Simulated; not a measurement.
**Na₂ (singlet): one geometry, many settings**

Aim: run Na₂ (singlet) at one geometry under a spread of methods and options, and see what each costs and gives.

Computed with an electronic-structure code, Gaussian basis. Level: the settings change from run to run.

49 further runs of the same task are left out: 13 for a known fault of the program, 1 that didn't finish, 35 set aside as unsound or not needed.

## 1. The geometry

The geometry is an MP2(full)/6-31G* stationary point (not a proven minimum).

2 atoms, charge 0, spin multiplicity 1.

Atoms are counted from 1 here; the program's logs count them from 0.

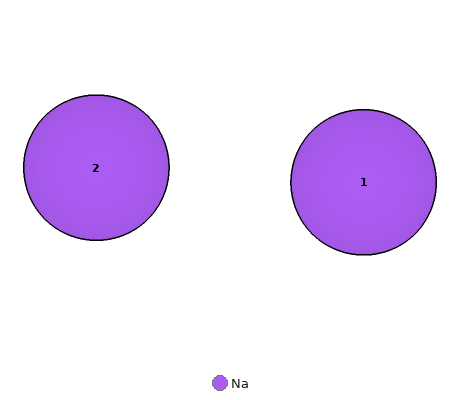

The structure; sodium purple; atoms are numbered from 1 in the order of the file.

## 2. MP2 on UHF/def2-mTZVP

Contents of in.yaml:

```yaml
crystal:
  periodic: [false, false, false]
  atoms:
    - {symbol: Na, position_ang: [0.000000, 0.000000, 0.000000]}
    - {symbol: Na, position_ang: [0.000000, 0.000000, 3.152524]}
basis:
  gaussian: {orbitals: def2-mTZVP}
magnetization: {spin_polarized: true, initial_magnetization: 0}
correlation: {method: mp2, electrons: valence}
scf: {lower_state_search: full}
```

Command:

```
dft run in.yaml --threads 1 --pin off --events-out ev --progress --plain --max-ram 2502MiB
```

Standard output:

```text
Functional definition: HF
  name "HF"
  cite "Fock, Z. Phys. 61, 126 (1930) doi:10.1007/BF01340294"
  parent pbe
  exchange = exact_x
  correlation = 0
320 factors; integrals over basis functions are off by at most 3.5e-5 eV
mean field evaluation 1: about -8808.3507 eV, gradient 1.0e0 eV
mean field evaluation 2: about -8808.3545 eV, gradient 1.0e0 eV
mean field evaluation 4: about -8808.3861 eV, gradient 2.1e-2 eV
mean field evaluation 8: about -8808.3864 eV, gradient 3.0e-6 eV
mean field evaluation 16: about -8808.4550 eV, gradient 9.7e-2 eV
mean field evaluation 32: about -8808.3864 eV, gradient 3.5e-5 eV
mean field evaluation 64: about -8808.4388 eV, gradient 4.1e-1 eV
mean field evaluation 96: about -8808.4556 eV, gradient 2.3e-6 eV
mean field -8808.45564948 eV, -323.7047745327 hartree, gradient 2.3e-6 eV, S^2 0.440792; 10 other end points of the search recorded, 0 dependent functions left out
2 core orbitals not correlated: weight in the atoms' cores, before any rotation towards them, 1.000 or more for the frozen orbitals, at most 0.000 for the correlated occupied ones
reference -8808.45564948 eV, -323.7047745327 hartree; 9, 9 occupied and 17, 17 virtual orbitals, 320 factors
second order -4.26440003 eV of doubles, -0.00000000 eV of singles
Total energy: -8812.72004951 eV, -323.8614883433 hartree
```

Wall time 0.39 s (1 thread of Intel Xeon 6975P-C, shared host).

From the report: ⟨S²⟩ of the determinant 0.441 (pure singlet: 0.00).

## 3. MRCISD+Q(10,7)/def2-mTZVP

Contents of in.yaml:

```yaml
crystal:
  periodic: [false, false, false]
  atoms:
    - {symbol: Na, position_ang: [0.000000, 0.000000, 0.000000]}
    - {symbol: Na, position_ang: [0.000000, 0.000000, 3.152524]}
basis:
  gaussian: {orbitals: def2-mTZVP, fitting: {mean_field: def2-universal-jkfit}, point_charges: [{charge: 0.50, position_ang: [3.997, -0.093, 0.055]}]}
correlation: {method: fic_mrcisd_q, electrons: valence, active_space: {window: {electrons: 10, orbitals: 7}}}
```

Same command.

Standard output:

```text
Functional definition: HF
  name "HF"
  cite "Fock, Z. Phys. 61, 126 (1930) doi:10.1007/BF01340294"
  parent pbe
  exchange = exact_x
  correlation = 0
224 factors; integrals over basis functions are off by at most 9.4e-3 eV
mean field evaluation 1: about -8808.5873 eV, gradient 1.6e0 eV
mean field evaluation 2: about -8808.6229 eV, gradient 5.7e-1 eV
mean field evaluation 4: about -8808.6276 eV, gradient 7.1e-5 eV
mean field -8808.62757229 eV, -323.7110925794 hartree, gradient 1.3e-6 eV, S^2 0.000000; 0 other end points of the search recorded, 0 dependent functions left out; unrestricted orbitals would lower it
reference -8808.62757229 eV, -323.7110925794 hartree; 11, 11 occupied and 17, 17 virtual orbitals, 224 factors
state -8809.13328238 eV, -323.7296770825 hartree
contracted CI cycle   1: correlation 0.00000000 eV, 0.0000000000 hartree, residual 2.68e1 eV
contracted CI cycle   2: correlation -3.88821636 eV, -0.1428893158 hartree, residual 3.95e0 eV
contracted CI cycle   3: correlation -4.01742025 eV, -0.1476374711 hartree, residual 7.67e-1 eV
contracted CI cycle   4: correlation -4.02748240 eV, -0.1480072483 hartree, residual 3.63e-1 eV
contracted CI cycle   5: correlation -4.02934685 eV, -0.1480757655 hartree, residual 1.48e-1 eV
contracted CI cycle   6: correlation -4.02960621 eV, -0.1480852969 hartree, residual 5.25e-2 eV
contracted CI cycle   7: correlation -4.02964759 eV, -0.1480868175 hartree, residual 2.20e-2 eV
contracted CI cycle   8: correlation -4.02965305 eV, -0.1480870181 hartree, residual 8.79e-3 eV
contracted CI cycle   9: correlation -4.02965385 eV, -0.1480870476 hartree, residual 2.67e-3 eV
contracted CI cycle  10: correlation -4.02965392 eV, -0.1480870501 hartree, residual 7.56e-4 eV
state -8809.13328238 eV, -323.7296770825 hartree; corrected -8813.31873189 eV, -323.8834895151 hartree
state -8809.06142645 eV, -323.7270364258 hartree
contracted CI cycle   1: correlation 0.00000000 eV, 0.0000000000 hartree, residual 2.75e1 eV
contracted CI cycle   2: correlation -4.00463140 eV, -0.1471674895 hartree, residual 3.70e0 eV
contracted CI cycle   3: correlation -4.12696019 eV, -0.1516629897 hartree, residual 7.36e-1 eV
contracted CI cycle   4: correlation -4.13336678 eV, -0.1518984276 hartree, residual 2.18e-1 eV
contracted CI cycle   5: correlation -4.13398116 eV, -0.1519210056 hartree, residual 8.34e-2 eV
contracted CI cycle   6: correlation -4.13406569 eV, -0.1519241120 hartree, residual 2.85e-2 eV
contracted CI cycle   7: correlation -4.13407326 eV, -0.1519243901 hartree, residual 7.99e-3 eV
contracted CI cycle   8: correlation -4.13407383 eV, -0.1519244112 hartree, residual 2.66e-3 eV
contracted CI cycle   9: correlation -4.13407390 eV, -0.1519244137 hartree, residual 8.67e-4 eV
state -8809.06142645 eV, -323.7270364258 hartree; corrected -8813.33050960 eV, -323.8839223378 hartree
state -8809.06142645 eV, -323.7270364258 hartree; corrected -8813.33050960 eV, -323.8839223378 hartree
WARN: 4 active orbitals are nearly empty or full. The corrections depend on them more than the energy does, and are more stable in an active space without them
WARN: the results are in doubt because another end's mean lies 0.072 eV lower, and its corrected mean 0.012 eV higher
Total energy: -8813.33050960 eV, -323.8839223378 hartree
In doubt: another end's mean lies 0.072 eV lower, and its corrected mean 0.012 eV higher
```

Run time: 3.6 s. Hardware: 1 thread of Intel Xeon 6975P-C, shared host.

From the report: 441 determinants; active occupations 2.00, 2.00, 2.00, 2.00, 1.85, 0.11, 0.04. The program marks this result as in doubt; its last lines say why.

## 4. CASSCF(2,8)/6-31G*

Contents of in.yaml:

```yaml
crystal:
  periodic: [false, false, false]
  atoms:
    - {symbol: Na, position_ang: [0.000000, 0.000000, 0.000000]}
    - {symbol: Na, position_ang: [0.000000, 0.000000, 3.152524]}
basis:
  gaussian: {orbitals: "6-31G*"}
correlation: {active_space: {window: {electrons: 2, orbitals: 8}, states: [{multiplicity: 1, weights: [0.5, 0.5, 0.5, 1]}], root: 0}}
output: {forces: true}
```

Same command.

Standard output:

```text
Functional definition: HF
  name "HF"
  cite "Fock, Z. Phys. 61, 126 (1930) doi:10.1007/BF01340294"
  parent pbe
  exchange = exact_x
  correlation = 0
559 factors; integrals over basis functions are off by at most 1.1e-7 eV
mean field evaluation 1: about -8807.8026 eV, gradient 1.4e0 eV
mean field evaluation 2: about -8807.8036 eV, gradient 1.4e0 eV
mean field evaluation 4: about -8807.8275 eV, gradient 3.8e-2 eV
mean field evaluation 8: about -8807.8275 eV, gradient 1.9e-5 eV
mean field -8807.82748521 eV, -323.6816899214 hartree, gradient 6.9e-7 eV, S^2 0.000000; 0 other end points of the search recorded, 0 dependent functions left out
reference -8807.82748521 eV, -323.6816899214 hartree; 11, 11 occupied and 27, 27 virtual orbitals, 559 factors
state -8808.50096644 eV, -323.7064399003 hartree
state -8806.55519937 eV, -323.6349342793 hartree
state -8805.83463864 eV, -323.6084541611 hartree
state -8805.74818249 eV, -323.6052769559 hartree
the calculation of the forces begins
Total energy: -8808.50096644 eV, -323.7064399003 hartree
Atom 0 at     0.000000     0.000000     0.000000 Å, force     0.000000    -0.000000    -0.026328 eV/Å
Atom 1 at     0.000000     0.000000     3.152524 Å, force    -0.000000     0.000000     0.026328 eV/Å
Dipole moment:    -0.000000    -0.000000    -0.007452 e Å
```

Wall time 4.6 s (1 thread of Intel Xeon 6975P-C, shared host).

From the report: 64 determinants; active occupations (of the averaged states) 1.05, 0.40, 0.33, 0.16, 0.02, 0.02, 0.02, 0.01.

## 5. CCSDT(Q) on UHF/def2-TZVP

Contents of in.yaml:

```yaml
crystal:
  periodic: [false, false, false]
  atoms:
    - {symbol: Na, position_ang: [0.000000, 0.000000, 0.000000]}
    - {symbol: Na, position_ang: [0.000000, 0.000000, 3.152524]}
basis:
  gaussian: {orbitals: def2-TZVP}
magnetization: {spin_polarized: true, initial_magnetization: 0}
correlation: {method: ccsdt_q, electrons: outside_noble_gas}
```

The command is unchanged.

Standard output:

```text
Functional definition: HF
  name "HF"
  cite "Fock, Z. Phys. 61, 126 (1930) doi:10.1007/BF01340294"
  parent pbe
  exchange = exact_x
  correlation = 0
923 factors; integrals over basis functions are off by at most 1.2e-7 eV
mean field evaluation 1: about -8808.3700 eV, gradient 2.0e0 eV
mean field evaluation 2: about -8808.3703 eV, gradient 2.0e0 eV
mean field evaluation 4: about -8808.4100 eV, gradient 1.6e-1 eV
mean field evaluation 8: about -8808.4104 eV, gradient 6.6e-7 eV
mean field evaluation 16: about -8808.4735 eV, gradient 1.5e-1 eV
mean field evaluation 32: about -8808.4104 eV, gradient 1.2e-4 eV
mean field evaluation 64: about -8808.4689 eV, gradient 3.2e-1 eV
mean field evaluation 96: about -8804.5465 eV, gradient 5.9e0 eV
mean field evaluation 128: about -8807.3565 eV, gradient 2.1e-1 eV
mean field evaluation 160: about -8806.6307 eV, gradient 1.2e-3 eV
mean field evaluation 192: about -8805.1725 eV, gradient 2.8e0 eV
mean field evaluation 224: about -8806.6307 eV, gradient 1.0e-2 eV
mean field evaluation 256: about -8805.6601 eV, gradient 3.1e-4 eV
mean field evaluation 288: about -8805.9593 eV, gradient 1.4e0 eV
mean field evaluation 320: about -8806.0552 eV, gradient 5.1e-4 eV
mean field -8808.47413031 eV, -323.7054536905 hartree, gradient 9.4e-6 eV, S^2 0.430717; 12 other end points of the search recorded, 0 dependent functions left out
determinant -8808.47413031 eV, -323.7054536905 hartree, with singles and doubles -8809.13470494 eV, -323.7297293606 hartree
determinant -8807.35754073 eV, -323.6644197805 hartree, with singles and doubles -8807.80149464 eV, -323.6807347857 hartree
determinant -8806.63070912 eV, -323.6377092113 hartree, with singles and doubles -8807.34479332 eV, -323.6639513219 hartree
determinant -8806.05519551 eV, -323.6165594763 hartree, with singles and doubles -8806.67125779 eV, -323.6391993477 hartree
determinant -8805.66014345 eV, -323.6020415811 hartree, with singles and doubles -8806.05327646 eV, -323.6164889525 hartree
determinant -8808.41040859 eV, -323.7031119608 hartree, with singles and doubles -8809.14888016 eV, -323.7302502904 hartree
determinant -8808.47413031 eV, -323.7054536905 hartree, with singles and doubles -8809.12622223 eV, -323.7294176267 hartree
determinant -8808.41040859 eV, -323.7031119608 hartree, with singles and doubles -8809.12893977 eV, -323.7295174946 hartree
10 core orbitals not correlated: weight in the atoms' cores, before any rotation towards them, 1.000 or more for the frozen orbitals, at most 0.000 for the correlated occupied ones
reference -8808.41040859 eV, -323.7031119608 hartree; 1, 1 occupied and 53, 53 virtual orbitals, 923 factors
second order -0.47801485 eV of doubles, -0.00000000 eV of singles
cycle   1  -0.60021616 eV  change   -1.2e-1 eV  update   6.8e-2
cycle   2  -0.71160198 eV  change   -1.1e-1 eV  update   3.6e-2
cycle   3  -0.71569585 eV  change   -4.1e-3 eV  update   6.4e-3
cycle   4  -0.71862485 eV  change   -2.9e-3 eV  update   2.7e-3
cycle   5  -0.71868292 eV  change   -5.8e-5 eV  update   8.5e-4
cycle   6  -0.71846254 eV  change    2.2e-4 eV  update   2.3e-4
cycle   7  -0.71856996 eV  change   -1.1e-4 eV  update   7.6e-5
cycle   8  -0.71851402 eV  change    5.6e-5 eV  update   2.6e-5
cycle   9  -0.71853450 eV  change   -2.0e-5 eV  update   8.4e-6
cycle  10  -0.71852920 eV  change    5.3e-6 eV  update   2.9e-6
cycle  11  -0.71853015 eV  change   -9.5e-7 eV  update   7.8e-7
cycle  12  -0.71852996 eV  change    1.9e-7 eV  update   1.7e-7
perturbative correction 0.00000000 eV, 0.0000000000 hartree
Total energy: -8809.12893856 eV, -323.7295174499 hartree
```

It took 10 s on 1 thread of Intel Xeon 6975P-C, shared host; peak memory 0.26 GiB.

From the report: ⟨S²⟩ of the determinant 0.000 (pure singlet: 0.00); correlation -0.7185 eV; T1 0.015; largest double amplitude 0.13.

## 6. The runs in one table

 † marks a result that the program doubts.

```
                                              level         correlated  functions  energy (eV)    time
                              MP2 on UHF/def2-mTZVP            valence         28   -8812.7200  0.39 s
MRCISD+Q(10,7)/def2-mTZVP (beside a point charge) †            valence         28   -8813.3305   3.6 s
     CASSCF(2,8)/6-31G* (lowest root of an average)                            38   -8808.5010   4.6 s
                          CCSDT(Q) on UHF/def2-TZVP  outside noble gas         64   -8809.1289    10 s
```

## 7. Summary of results

```
quantity                            value
    runs                                4
quickest    MP2 on UHF/def2-mTZVP, 0.39 s
 slowest  CCSDT(Q) on UHF/def2-TZVP, 10 s
```

What this shows: Total energies in different bases, with other cores or another treatment of relativity can't be set against each other. CCSDT(Q) on UHF/def2-TZVP took 26 times as long as MP2 on UHF/def2-mTZVP; the jobs differ in more than the method.
